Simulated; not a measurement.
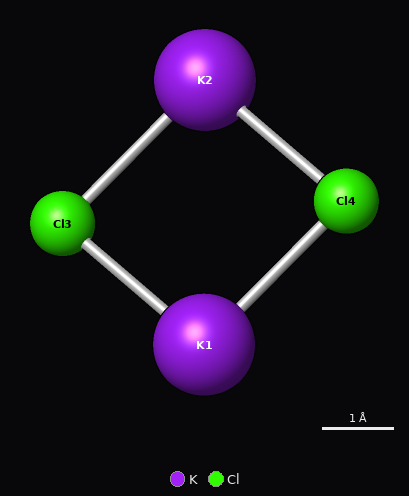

Fig. 1: The starting structure (ball-and-stick view, seen at a tilt; atoms are numbered from 1 in the order of the input). Sticks mark near contacts. Bond lengths as drawn: Cl–K 2.88 Å.

Run report: K2Cl2, molecular dynamics

The run: molecular dynamics of K2Cl2. Method and program: RKS PBE-d3bj/6-31G*.

The geometry comes from this level: PBE0-D4/def2-TZVP. Figures and captions count atoms from 1; the log counts them from 0 in places.

### The program's output
```
Functional definition: PBE
  name "PBE"
  cite "Perdew, Burke & Ernzerhof, Phys. Rev. Lett. 77, 3865 (1996) doi:10.1103/PhysRevLett.77.3865"
  parent pbe
  parameter kappa = 0.804
  parameter beta = 0.06672455060314922
  exchange = pbe_x(kappa = kappa, mu = beta*pi^2/3)
  correlation = pbe_c(beta = beta)
these checks for a lower state are left out or cut short: starts
1226 factors; their error is unknown
mean field evaluation 1: about -57672.7136 eV, gradient 3.1e1 eV
mean field evaluation 2: about -57665.3521 eV, gradient 5.9e1 eV
mean field evaluation 4: about -57675.9384 eV, gradient 1.7e0 eV
mean field evaluation 8: about -57675.9126 eV, gradient 1.7e-2 eV
mean field -57675.91261477 eV, -2119.5506944550 hartree, gradient 3.5e-6 eV, S^2 0.000000; 0 other end points of the search recorded, 0 dependent functions left out
the calculation of the forces begins
reference -57675.91272216 eV, -2119.5506984014 hartree; 36, 36 occupied and 72, 72 virtual orbitals, 1226 factors
md step     0: t =     0.00 fs  T =   700.0 K  F+E_penalty+E_count = -57676.02505944 eV  E_kin = 0.180964 eV  conserved = -57675.84409544 eV  (22 SCF iters)
these checks for a lower state are left out or cut short: starts, cluster_reference, orbital_swaps, neighbouring_geometries, increment
1226 factors; their error is unknown
mean field evaluation 16: about -57675.9127 eV, gradient 1.5e-1 eV
mean field -57675.91273067 eV, -2119.5506987144 hartree, gradient 5.9e-6 eV, S^2 0.000000; 0 other end points of the search recorded, 0 dependent functions left out
[... from here on the field's lines of each further geometry are left out, up to the last ...]
md step     1: t =     1.00 fs  T =   700.6 K  F+E_penalty+E_count = -57676.02522135 eV  E_kin = 0.181126 eV  conserved = -57675.84409541 eV  (20 SCF iters)
md step     2: t =     2.00 fs  T =   700.8 K  F+E_penalty+E_count = -57676.02526099 eV  E_kin = 0.181166 eV  conserved = -57675.84409537 eV  (20 SCF iters)
md step     3: t =     3.00 fs  T =   700.5 K  F+E_penalty+E_count = -57676.02517902 eV  E_kin = 0.181084 eV  conserved = -57675.84409531 eV  (20 SCF iters)
md step     4: t =     4.00 fs  T =   699.7 K  F+E_penalty+E_count = -57676.02497632 eV  E_kin = 0.180881 eV  conserved = -57675.84409524 eV  (20 SCF iters)
md step     5: t =     5.00 fs  T =   698.4 K  F+E_penalty+E_count = -57676.02465404 eV  E_kin = 0.180559 eV  conserved = -57675.84409518 eV  (21 SCF iters)
md step     6: t =     6.00 fs  T =   696.7 K  F+E_penalty+E_count = -57676.02421344 eV  E_kin = 0.180118 eV  conserved = -57675.84409508 eV  (21 SCF iters)
md step     7: t =     7.00 fs  T =   694.6 K  F+E_penalty+E_count = -57676.02365610 eV  E_kin = 0.179561 eV  conserved = -57675.84409497 eV  (20 SCF iters)
md step     8: t =     8.00 fs  T =   692.0 K  F+E_penalty+E_count = -57676.02298376 eV  E_kin = 0.178889 eV  conserved = -57675.84409490 eV  (20 SCF iters)
md step     9: t =     9.00 fs  T =   688.9 K  F+E_penalty+E_count = -57676.02219835 eV  E_kin = 0.178105 eV  conserved = -57675.84409487 eV  (20 SCF iters)
md step    10: t =    10.00 fs  T =   685.5 K  F+E_penalty+E_count = -57676.02130202 eV  E_kin = 0.177210 eV  conserved = -57675.84409494 eV  (21 SCF iters)
md step    11: t =    11.00 fs  T =   681.6 K  F+E_penalty+E_count = -57676.02029660 eV  E_kin = 0.176207 eV  conserved = -57675.84409469 eV  (21 SCF iters)
md step    12: t =    12.00 fs  T =   677.3 K  F+E_penalty+E_count = -57676.01918488 eV  E_kin = 0.175098 eV  conserved = -57675.84409448 eV  (20 SCF iters)
md step    13: t =    13.00 fs  T =   672.6 K  F+E_penalty+E_count = -57676.01796920 eV  E_kin = 0.173887 eV  conserved = -57675.84409410 eV  (20 SCF iters)
md step    14: t =    14.00 fs  T =   667.6 K  F+E_penalty+E_count = -57676.01665264 eV  E_kin = 0.172576 eV  conserved = -57675.84409390 eV  (21 SCF iters)
the calculation of the forces begins
reference -57675.90214332 eV, -2119.5503096365 hartree; 36, 36 occupied and 72, 72 virtual orbitals, 1226 factors
these checks for a lower state are left out or cut short: starts
1226 factors; their error is unknown
mean field -57675.90203597 eV, -2119.5503056912 hartree, gradient 4.8e-6 eV, S^2 0.000000; 0 other end points of the search recorded, 0 dependent functions left out
the calculation of the forces begins
reference -57675.90214332 eV, -2119.5503096366 hartree; 36, 36 occupied and 72, 72 virtual orbitals, 1226 factors
md step    15: t =    15.00 fs  T =   662.1 K  F+E_penalty+E_count = -57676.01523763 eV  E_kin = 0.171169 eV  conserved = -57675.84409350 eV  (12 SCF iters)
```

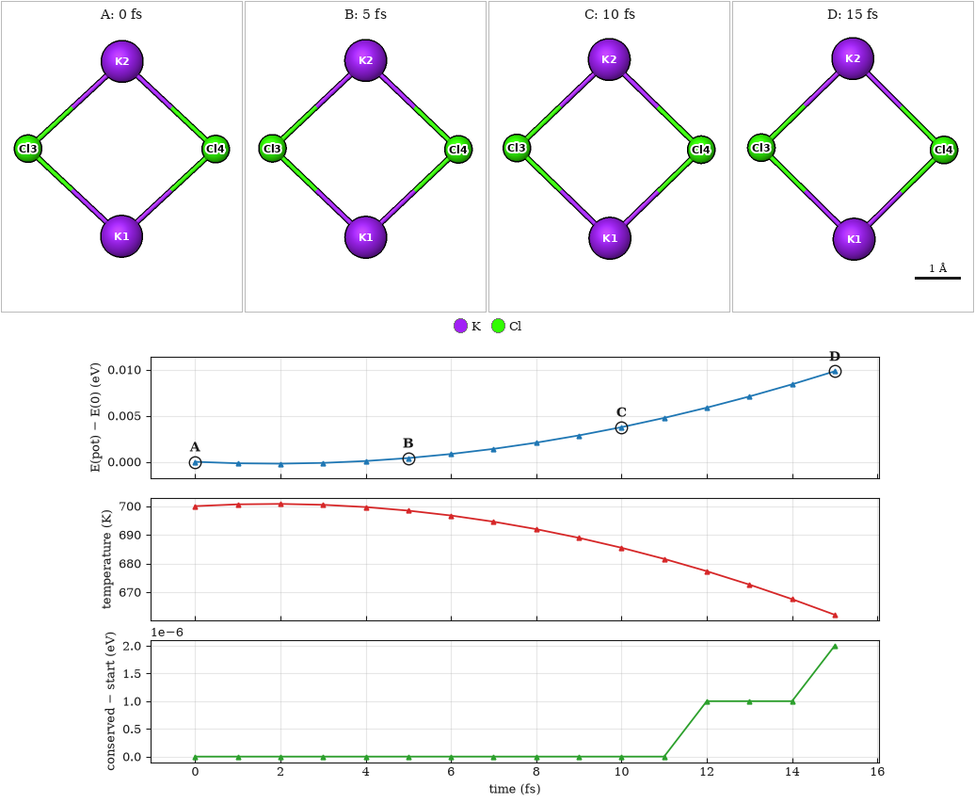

Fig. 2: Frames of the molecular dynamics (ball-and-stick, seen on its broad side) above the curves, on which the letters mark them. The trajectory kept here has 16 frames over 15 fs. The temperature starts at 700 K, ranges from 662 to 701 K and averages 678 K over the second half. The potential energy ends 0.010 eV above its first value. The conserved quantity stays within 2e-06 eV. After an unweighted best fit of the last frame on the first, the root-mean-square displacement is 0.07 Å.

```
Total energy: -57676.01534498 eV, -2119.5544697208 hartree
Atom 0 at     0.885166    -1.796999     0.328680 Å, force     0.004556     0.168113     0.048567 eV/Å
Atom 1 at    -0.938017     1.773889    -0.301029 Å, force     0.060042    -0.133531    -0.020968 eV/Å
Atom 2 at     1.012628     0.844014     1.588401 Å, force    -0.018749    -0.095091    -0.031079 eV/Å
Atom 3 at    -0.954328    -0.818516    -1.618890 Å, force    -0.045849     0.060509     0.003479 eV/Å
Dipole moment:    -0.080543    -0.036430     0.037192 e Å
Checks for a lower state left out: starts
```

### Trajectory as extended XYZ (Å, eV, eV/Å), 16 frames, from step=0 to step=15
```
4
Properties=species:S:1:pos:R:3:forces:R:3 step=0 time_fs=0.0 energy=-57676.02506 temperature=700.0
K     0.8921   -1.7208    0.3203   -0.0184   0.0331  -0.0077
K    -0.8921    1.7208   -0.3203    0.0183  -0.0331   0.0076
Cl    1.0196    0.8347    1.6501   -0.0387  -0.0297  -0.0617
Cl   -1.0196   -0.8347   -1.6501    0.0388   0.0297   0.0618
4
Properties=species:S:1:pos:R:3:forces:R:3 step=1 time_fs=1.0 energy=-57676.02522 temperature=700.6
K     0.8917   -1.7260    0.3209   -0.0170   0.0433  -0.0036
K    -0.8952    1.7244   -0.3190    0.0213  -0.0404   0.0056
Cl    1.0192    0.8354    1.6461   -0.0376  -0.0349  -0.0605
Cl   -1.0153   -0.8337   -1.6481    0.0334   0.0320   0.0584
4
Properties=species:S:1:pos:R:3:forces:R:3 step=2 time_fs=2.0 energy=-57676.02526 temperature=700.8
K     0.8912   -1.7312    0.3214   -0.0156   0.0534   0.0006
K    -0.8984    1.7281   -0.3177    0.0242  -0.0477   0.0037
Cl    1.0188    0.8361    1.6420   -0.0365  -0.0400  -0.0593
Cl   -1.0109   -0.8327   -1.6461    0.0280   0.0343   0.0550
4
Properties=species:S:1:pos:R:3:forces:R:3 step=3 time_fs=3.0 energy=-57676.02518 temperature=700.5
K     0.8908   -1.7364    0.3219   -0.0142   0.0633   0.0046
K    -0.9015    1.7317   -0.3164    0.0271  -0.0548   0.0018
Cl    1.0184    0.8368    1.6380   -0.0354  -0.0450  -0.0579
Cl   -1.0066   -0.8317   -1.6441    0.0225   0.0365   0.0514
4
Properties=species:S:1:pos:R:3:forces:R:3 step=4 time_fs=4.0 energy=-57676.02498 temperature=699.7
K     0.8903   -1.7416    0.3225   -0.0127   0.0730   0.0086
K    -0.9046    1.7354   -0.3151    0.0300  -0.0619  -0.0001
Cl    1.0179    0.8375    1.6339   -0.0343  -0.0498  -0.0563
Cl   -1.0022   -0.8306   -1.6420    0.0170   0.0387   0.0478
4
Properties=species:S:1:pos:R:3:forces:R:3 step=5 time_fs=5.0 energy=-57676.02465 temperature=698.4
K     0.8899   -1.7468    0.3230   -0.0112   0.0826   0.0126
K    -0.9077    1.7390   -0.3138    0.0329  -0.0689  -0.0020
Cl    1.0175    0.8382    1.6299   -0.0331  -0.0546  -0.0547
Cl   -0.9978   -0.8296   -1.6400    0.0114   0.0409   0.0441
4
Properties=species:S:1:pos:R:3:forces:R:3 step=6 time_fs=6.0 energy=-57676.02421 temperature=696.7
K     0.8894   -1.7519    0.3235   -0.0097   0.0920   0.0165
K    -0.9107    1.7426   -0.3125    0.0357  -0.0758  -0.0039
Cl    1.0170    0.8389    1.6258   -0.0318  -0.0592  -0.0529
Cl   -0.9935   -0.8285   -1.6379    0.0058   0.0431   0.0403
4
Properties=species:S:1:pos:R:3:forces:R:3 step=7 time_fs=7.0 energy=-57676.02366 temperature=694.6
K     0.8889   -1.7571    0.3241   -0.0082   0.1012   0.0204
K    -0.9138    1.7461   -0.3112    0.0385  -0.0826  -0.0058
Cl    1.0166    0.8395    1.6217   -0.0305  -0.0638  -0.0510
Cl   -0.9891   -0.8275   -1.6358    0.0002   0.0452   0.0364
4
Properties=species:S:1:pos:R:3:forces:R:3 step=8 time_fs=8.0 energy=-57676.02298 temperature=692.0
K     0.8885   -1.7622    0.3246   -0.0066   0.1102   0.0241
K    -0.9169    1.7497   -0.3100    0.0413  -0.0894  -0.0077
Cl    1.0161    0.8402    1.6176   -0.0292  -0.0682  -0.0489
Cl   -0.9848   -0.8264   -1.6337   -0.0055   0.0473   0.0325
4
Properties=species:S:1:pos:R:3:forces:R:3 step=9 time_fs=9.0 energy=-57676.02220 temperature=688.9
K     0.8880   -1.7672    0.3252   -0.0051   0.1191   0.0279
K    -0.9199    1.7532   -0.3087    0.0441  -0.0960  -0.0096
Cl    1.0156    0.8408    1.6134   -0.0278  -0.0724  -0.0468
Cl   -0.9804   -0.8253   -1.6316   -0.0112   0.0493   0.0285
4
Properties=species:S:1:pos:R:3:forces:R:3 step=10 time_fs=10.0 energy=-57676.02130 temperature=685.5
K     0.8875   -1.7723    0.3257   -0.0035   0.1277   0.0315
K    -0.9230    1.7567   -0.3074    0.0468  -0.1025  -0.0115
Cl    1.0151    0.8414    1.6093   -0.0264  -0.0765  -0.0445
Cl   -0.9760   -0.8242   -1.6295   -0.0169   0.0513   0.0245
4
Properties=species:S:1:pos:R:3:forces:R:3 step=11 time_fs=11.0 energy=-57676.02030 temperature=681.6
K     0.8871   -1.7773    0.3263   -0.0019   0.1362   0.0351
K    -0.9260    1.7602   -0.3061    0.0495  -0.1089  -0.0134
Cl    1.0147    0.8419    1.6051   -0.0250  -0.0805  -0.0420
Cl   -0.9717   -0.8231   -1.6274   -0.0227   0.0533   0.0204
4
Properties=species:S:1:pos:R:3:forces:R:3 step=12 time_fs=12.0 energy=-57676.01918 temperature=677.3
K     0.8866   -1.7823    0.3269   -0.0003   0.1445   0.0386
K    -0.9290    1.7637   -0.3048    0.0522  -0.1153  -0.0153
Cl    1.0142    0.8425    1.6010   -0.0235  -0.0844  -0.0395
Cl   -0.9673   -0.8220   -1.6253   -0.0285   0.0552   0.0162
4
Properties=species:S:1:pos:R:3:forces:R:3 step=13 time_fs=13.0 energy=-57676.01797 temperature=672.6
K     0.8861   -1.7872    0.3275    0.0013   0.1525   0.0420
K    -0.9320    1.7671   -0.3036    0.0549  -0.1215  -0.0172
Cl    1.0137    0.8430    1.5968   -0.0219  -0.0881  -0.0368
Cl   -0.9630   -0.8208   -1.6232   -0.0343   0.0570   0.0120
4
Properties=species:S:1:pos:R:3:forces:R:3 step=14 time_fs=14.0 energy=-57676.01665 temperature=667.6
K     0.8856   -1.7921    0.3281    0.0029   0.1604   0.0453
K    -0.9350    1.7705   -0.3023    0.0575  -0.1276  -0.0191
Cl    1.0131    0.8435    1.5926   -0.0204  -0.0917  -0.0340
Cl   -0.9587   -0.8197   -1.6210   -0.0400   0.0588   0.0078
4
Properties=species:S:1:pos:R:3:forces:R:3 step=15 time_fs=15.0 energy=-57676.01524 temperature=662.1
K     0.8852   -1.7970    0.3287    0.0046   0.1681   0.0486
K    -0.9380    1.7739   -0.3010    0.0600  -0.1335  -0.0210
Cl    1.0126    0.8440    1.5884   -0.0187  -0.0951  -0.0311
Cl   -0.9543   -0.8185   -1.6189   -0.0458   0.0605   0.0035
```

This output came from the following input.

### Input file
```yaml
crystal:
  periodic: [false, false, false]
  atoms:
    - {symbol: K, position_ang: [0.892121, -1.720776, 0.320327]}
    - {symbol: K, position_ang: [-0.892133, 1.720777, -0.320271]}
    - {symbol: Cl, position_ang: [1.019610, 0.834685, 1.650080]}
    - {symbol: Cl, position_ang: [-1.019587, -0.834677, -1.650135]}
basis:
  gaussian: {orbitals: "6-31G*"}
hamiltonian: {xc: {name: PBE}, dispersion: d3bj}
md: {timestep: 1 fs, n_steps: 15, ensemble: nvt_nose_hoover, temperature: 700, initial_velocities: maxwell_boltzmann, seed: 558}
scf: {omitted_lower_state_checks: [starts]}
```

Launch command:
```bash
dft run in.yaml --threads 4 --pin off --events-out ev --progress --plain --max-ram 3916MiB
```

### Key numbers

```tsv
quantity	value
outcome	finished
mean temperature over the second half	678 K
trajectory	15 steps, 15 fs
ensemble	nvt_nose_hoover
temperature in the input	700 K
time step	1 fs
potential energy (last step)	−57676.0153 eV
mean-field energy (last step)	−57675.9021 eV
dispersion energy (last step)	−0.1132 eV
SCF solution under orbital rotations (last step)	stable
largest force (length of the vector) (last step)	0.175 eV/Å
dipole moment (last step)	0.46 D
hardware	4 threads of AMD EPYC, 163 GiB of memory available, shared host
wall time	23 s (CPU time 85 s)
peak memory	0.2 GiB
```

### Notes

So short a trajectory is not equilibrated.
